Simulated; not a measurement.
## Li2Ga: single-point calculation

Li2Ga (Cmcm, 6 atoms in the cell), computed with DFT r2SCAN, scalar-relativistic, plane waves, PAW, no spin polarisation.

The structure derives from an entry of the Crystallography Open Database. It belongs to a series of runs on one base structure; here: the database's cell and atoms. Figures and captions count atoms from 1; the log counts them from 0 in places.

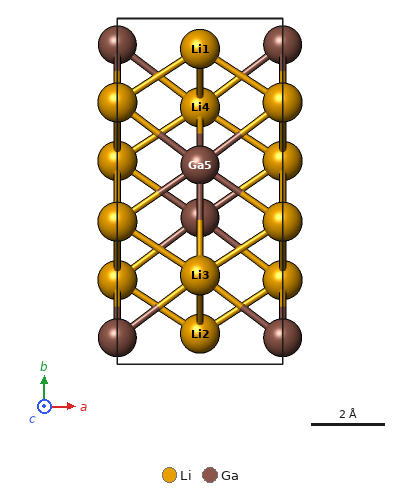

*The input geometry (ball-and-stick view of the cell 2 times as large as that of the calculation, set on its symmetry axes, along the c axis; atoms are numbered from 1 in the order of the input). An atom can appear more than once, as a periodic image.*

The input:
```yaml
crystal:
  lattice:
    - [2.281, -4.771, 0.0]
    - [2.281, 4.771, 0.0]
    - [0.0, 0.0, 4.364]
  atoms:
    - { symbol: Li, position: [0.588, 0.412, 0.75] }
    - { symbol: Li, position: [0.412, 0.588, 0.25] }
    - { symbol: Li, position: [0.243, 0.757, 0.75] }
    - { symbol: Li, position: [0.757, 0.243, 0.25] }
    - { symbol: Ga, position: [0.9237, 0.0763, 0.75] }
    - { symbol: Ga, position: [0.0763, 0.9237, 0.25] }
basis:
  ecutwfc: 500
kpoints:
  mp_grid: { grid: [10, 10, 8] }
hamiltonian:
  xc: r2scan
scf:
  occupations: { method: gaussian, width: 0.1 }
output:
  forces: true
  stress: true
  eigenvalues: true
  populations: true
```

Run on 1 thread of Arm Neoverse V1, 24 GiB of memory available, shared host.

Launched with:
```bash
dft run input.yaml --threads 1 --pin off --max-ram 2560MiB --backend cpu --events-out ev --progress --plain --runs-dir out
```

Log:
```
Engine: dft, aarch64-unknown-linux-gnu
Pseudopotentials: kind: paw
Pseudopotential: Li, paw, valence charge 3, recommended cutoff 500 eV (meta_gga), Li.paw
Pseudopotential: Ga, paw, valence charge 13, recommended cutoff 500 eV (meta_gga), Ga.paw
Functional definition: r2SCAN
  parameter k0 = 0.174
  parameter k1 = 0.065
  parameter a1 = 4.9479
  exchange = r2scan_x(k0 = k0, k1 = k1, a1 = a1)
  correlation = r2scan_c
Crystal: 6 atoms, lattice volume = 94.984 Å³
Basis set: ecut = 500 eV, 2423 PW (Γ), exchange–correlation on 160×160×128 points (64 copies of the dense FFT grid, shifted against one another)
Bands: 25, of which v1, the nominal top of the filled ones, is band 19 counted from 1 (18 counted from 0)
Symmetry: 8 space group operations
Space group: Cmcm (ITA 63), of the structure as read, at distance tolerance 4.6e-5 Å
k-points: 155 of 800
Non-local potential: Li, projectors of the file, l = 0: 3, l = 1: 2, l = 2: 1
Non-local potential: Ga, projectors of the file, l = 0: 2, l = 1: 2, l = 2: 3, l = 3: 1
PAW form: soft (Blöchl's): semilocal exchange-correlation on the pseudo side does not see the compensation charge
PAW frozen core: Ga, regenerated for the run's functional (the file was generated under x = pbe(κ = 0.804, μ = 0.2195149727645171), c = pbe(β = 0.06672455060314922))
PAW one-centre angular grid: Li, 302 points (default); XC on 327 of its mesh's 2665 points in the sphere
PAW one-centre angular grid: Ga, 590 points (default); XC on 160 Gauss nodes
Initial density: superposition of atomic densities (neutral atoms: chi_scale 0, normalization atom), corrected by the library's trained network
Initial wavefunctions: pseudopotential atomic-orbital guess
Functional: x = r2scan, c = r2scan; τ floored in thin density (d = 2e-4 eV/Å³)
SCF iter   1: F=—  HF=-8402.969273 eV  |F-HF|=—  |Δ(HF+E_count)|=         —  Δρ=7.13e-3  dr2=5.74e-2  dr2_τ=5.65e-3  ethr=1.77e-3  ⟨swp⟩=5.7  Hψ=16341  notcnv=0  defer=19
preconditioner: auto → Kerker (q_TF=auto, 2.342 Å⁻¹)  [metal: Δε(μ)=0.023 eV  Ē_g=15.055 eV  σ=0.100 eV  W_gap=0.13  n_scr=20 (ndim 8)  ℏωp=20.9 eV  f_vac=0.000  D(μ)=1.60/eV (n_scr^D=8)]
SCF iter   2: F=—  HF=-8402.990861 eV  |F-HF|=—  |Δ(HF+E_count)|=   2.16e-2  Δρ=2.69e-3  dr2=1.71e-2  dr2_τ=9.55e-5  ethr=1.51e-4  ⟨swp⟩=2.0  Hψ=8761  notcnv=0  defer=227
SCF iter   3: F=—  HF=-8402.989563 eV  |F-HF|=—  |Δ(HF+E_count)|=   1.30e-3  Δρ=2.10e-3  dr2=9.79e-3  dr2_τ=3.58e-5  ethr=4.50e-5  ⟨swp⟩=2.0  Hψ=5811  notcnv=0  defer=227
SCF iter   4: F=—  HF=-8402.988008 eV  |F-HF|=—  |Δ(HF+E_count)|=   1.56e-3  Δρ=4.95e-4  dr2=3.32e-4  dr2_τ=1.42e-6  ethr=2.58e-5  ⟨swp⟩=2.0  Hψ=4422  notcnv=0  defer=227
SCF iter   5: F=—  HF=-8402.988087 eV  |F-HF|=—  |Δ(HF+E_count)|=   7.91e-5  Δρ=1.35e-4  dr2=2.50e-5  dr2_τ=1.67e-7  ethr=8.73e-7  ⟨swp⟩=3.0  Hψ=6613  notcnv=0  defer=227
SCF iter   6: F=—  HF=-8402.988098 eV  |F-HF|=—  |Δ(HF+E_count)|=   1.08e-5  Δρ=4.28e-5  dr2=1.86e-6  dr2_τ=1.23e-8  ethr=6.57e-8  ⟨swp⟩=2.0  Hψ=4436  notcnv=0  defer=227
SCF iter   7: F=—  HF=-8402.988100 eV  |F-HF|=—  |Δ(HF+E_count)|=   2.24e-6  Δρ=9.84e-6  dr2=1.49e-7  dr2_τ=6.56e-10  ethr=4.89e-9  ⟨swp⟩=2.0  Hψ=5976  notcnv=0  defer=227
SCF iter   8: F=-8402.988100 eV  HF=-8402.988100 eV  |F-HF|=5.17e-9  |Δ(HF+E_count)|=   9.10e-8  Δρ=2.76e-6  dr2=1.51e-8  dr2_τ=4.38e-11  ethr=2.63e-10  ⟨swp⟩=8.3  Hψ=17599  notcnv=0
SCF 1 converged in 8 iterations: F = -8402.988100 eV  dr2 = 1.51e-8
  greatest PAW one-centre occupation: 0.999 electrons in one spin orbital (limit 2), on the Li atom at site 1 (counted from 0), in its partial waves of l = 0
```

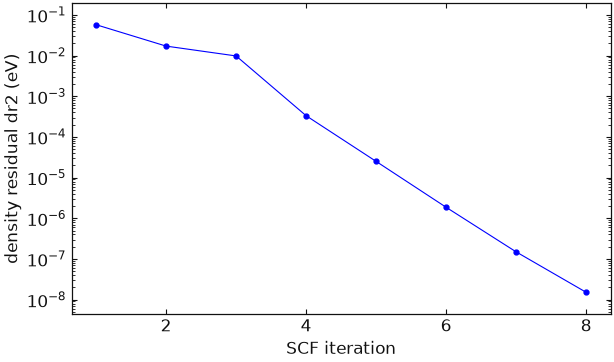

*Convergence of the self-consistent field: density residual dr2 against the SCF iteration.*

The residual falls at every step.

```
SCF converged after 8 iterations
Free energy (F): -8402.988100 eV
Harris-Foulkes:  -8402.988100 eV  (|F-HF|=5.17e-9)
Internal energy: -8402.979543 eV  (E = F + TS)
E sigma→0 (E₀):  -8402.983822 eV
Entropy (-TS):   -0.008557 eV (-1.426 meV/atom)
Fermi energy:    4.912353 eV
--- Per-component energies (eV) ---
  E_band       = -523.422931
  E_kinetic    = 317.653267
  E_local      = -4934.052374  (includes V_loc(G=0)·N_el)
  E_nonlocal   = 715.314609
  E_hartree    = 2225.122726
  E_xc         = -166.220045
  E_vxc        = -178.885936  (∫ρ·V_xc dr)
  E_paw        = -4089.522029  (= ΣΔE_a)
  E_vpaw       = -904.058767  (= ΣTr[D̂ρ^β])
  E_aug_tail   = -0.000483  (compensation charges beyond the density's cutoff)
  E_vtau       = 10.364411  (kinetic-family band-sum trace: ∫τ·v_τ [+ j·A + Jᵃ·Aᵃ] dr)
  E_ewald      = -2469.969075
  E_core_change = -1.306140  (= ΣΔE_core)
  E_smearing   = -0.008557  (= −TS)
  E_closure    = -0.000000  (closes the sum)
  Σ components = -8402.988100   (vs F -8402.988100, Δ=0.00e0)
--- Forces (eV/Å), atoms counted from 1 ---
  atom   1  Li     0.00000000     0.04831632     0.00000000
  atom   2  Li    -0.00000000    -0.04831632    -0.00000000
  atom   3  Li    -0.00000000     0.10442151     0.00000000
  atom   4  Li     0.00000000    -0.10442151    -0.00000000
  atom   5  Ga    -0.00000000    -0.07905781    -0.00000000
  atom   6  Ga     0.00000000     0.07905781     0.00000000
  max |Σ_I F_I| component: 1.39e-17 eV/Å
--- Stress (GPa, compression-positive) ---
       -1.329804       0.000000      -0.000000
        0.000000      -1.370374       0.000000
       -0.000000       0.000000      -1.415788
  P = ⅓ Tr σ = -1.3720 GPa (-13.720 kbar)
--- Band table (eV; the first three rows and the last of 155) ---
  k-point 0: bands = ["-42.9182", "-42.8973", "-42.6307", "-42.6229", "-10.0114", "-9.9622", "-9.9253", "-9.9097", "-9.8687", "-9.8215", "-9.7679", "-9.7428", "-9.7392", "-9.6843", "-3.6899", "1.8698", "3.5791", "3.9401", "4.5215", "6.0531", "6.9569", "7.7442", "8.2127", "10.6227", "10.9469"]
  k-point 1: bands = ["-42.9173", "-42.8980", "-42.6305", "-42.6232", "-10.0209", "-9.9635", "-9.9127", "-9.9053", "-9.8732", "-9.8146", "-9.7644", "-9.7629", "-9.7435", "-9.6693", "-3.5720", "1.4052", "3.5328", "4.0061", "4.6558", "6.1681", "7.6686", "7.7234", "8.0060", "9.6856", "10.7011"]
  k-point 2: bands = ["-42.9149", "-42.9001", "-42.6297", "-42.6242", "-10.0299", "-9.9695", "-9.9173", "-9.8848", "-9.8718", "-9.7996", "-9.7985", "-9.7498", "-9.7465", "-9.6559", "-3.2182", "0.3435", "3.6973", "4.1871", "5.0529", "6.4912", "7.3736", "7.4984", "8.6784", "8.8751", "9.5991"]
  k-point 154: bands = ["-42.9071", "-42.9071", "-42.6273", "-42.6273", "-10.0066", "-10.0066", "-9.9055", "-9.9055", "-9.8374", "-9.8374", "-9.7688", "-9.7688", "-9.6878", "-9.6878", "-1.4222", "-1.4222", "2.1280", "2.1280", "5.5084", "5.5084", "8.2236", "8.2236", "12.4055", "12.4055", "12.5763"]
--- Löwdin populations: 6 sites ---
  site symbol       q [e]
     0     Li      2.3421
     1     Li      2.3421
     2     Li      2.3691
     3     Li      2.3691
     4     Ga     14.1543
     5     Ga     14.1543
  spilling = 0.007077 (of n_electrons = 38.000000)
```

File populations.tsv:
```
# site	symbol	l	j	q
# orbitals = lowdin
# n_electrons = 38.000000
# spilling = 0.007077
0	Li	0_1S	-	1.948964
0	Li	0_2S	-	0.393122
1	Li	0_1S	-	1.948964
1	Li	0_2S	-	0.393122
2	Li	0_1S	-	1.942334
2	Li	0_2S	-	0.426792
3	Li	0_1S	-	1.942334
3	Li	0_2S	-	0.426792
4	Ga	0_4S	-	1.281624
4	Ga	1_4P	-	2.883240
4	Ga	2_3D	-	9.989468
5	Ga	0_4S	-	1.281624
5	Ga	1_4P	-	2.883240
5	Ga	2_3D	-	9.989468
```

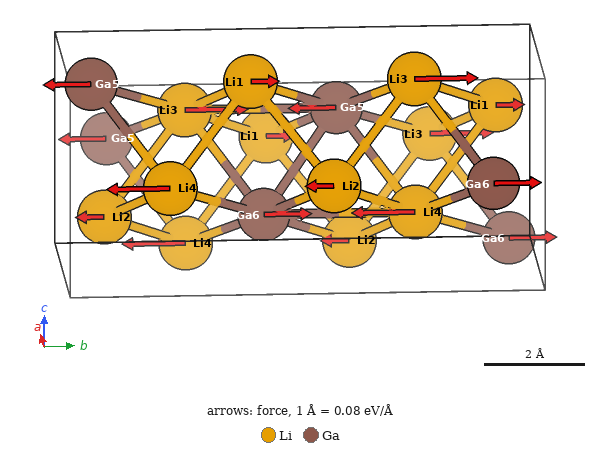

*Forces on the atoms as red arrows (ball-and-stick view of the cell 2 times as large as that of the calculation, set on its symmetry axes, seen at an oblique angle; atoms are numbered from 1 in the order of the input).*

The largest act on Li3, Li4 (0.10 eV/Å); Ga5, Ga6 (0.08 eV/Å); Li1, Li2 (0.05 eV/Å). The geometry is not a stationary point of this energy.

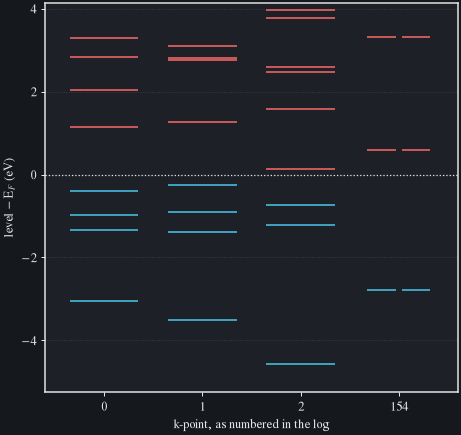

*Kohn–Sham levels near the Fermi level (dotted) at the few k-points that the log prints; levels within 0.02 eV of each other stand side by side.*

The system is metallic on the full mesh.

Summary:

```json
{"quantity": "outcome", "value": "converged"}
{"quantity": "space group (tolerance 0.01 Å)", "value": "Cmcm (63)"}
{"quantity": "electrons treated", "value": "38"}
{"quantity": "free energy", "value": "−8402.9881 eV"}
{"quantity": "Fermi energy", "value": "4.912 eV"}
{"quantity": "gap on the k-point mesh", "value": "none (metallic)"}
{"quantity": "pressure", "value": "−1.37 GPa"}
{"quantity": "largest force (length of the vector)", "value": "0.104 eV/Å"}
{"quantity": "wall time", "value": "57 s"}
{"quantity": "peak memory", "value": "0.77 GiB"}
```
